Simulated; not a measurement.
# Unfolded bands of CsTlF₃

CsTlF₃, cubic, space group Fm3̄m (No. 225), with a = 9.560 Å. Its primitive cell is twice as large as that of a simpler lattice with five atoms a cell, if the small shifts of its atoms are ignored. The map shows how much of each wave vector k of the small cell the states hold. For this picture levels are drawn 160 meV wide (full width at half height); bright means much weight. Computed with LDA (a plane-wave cutoff of 420 eV and 6 × 6 × 6 k-points). Zero is the highest filled state on the path. Labels are those of the small cell's zone, taken as ideal.

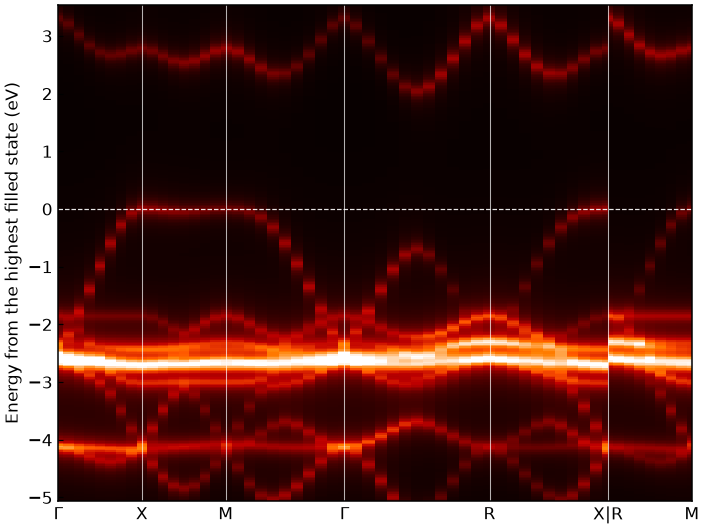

Levels that hold at least 0.8 of a state, those at one energy counted together, carry 50 % of the filled weight down to −5.0 eV, fragments under one half 18 %. Some bands run through, others break up into pieces. Deeper bands aren't counted, and may be mixed less or more. The gap on this path is 2.04 eV.

Gaps from this functional are too small as a rule. Spin–orbit coupling is left out. It splits the 6p states of Tl by over 1 eV, so the real states there look different. Whether CsTlF₃ takes this structure at room conditions isn't tested here.

The run (SCF, states at listed k-points, bands and DOS, LDA, CsTlF3, 10 atoms, k-mesh 6×6×6, cutoff 420 eV, dense mesh 6×6×6) took 13 s on 4 threads of Intel Xeon Platinum 8488C (Sapphire Rapids), shared host.
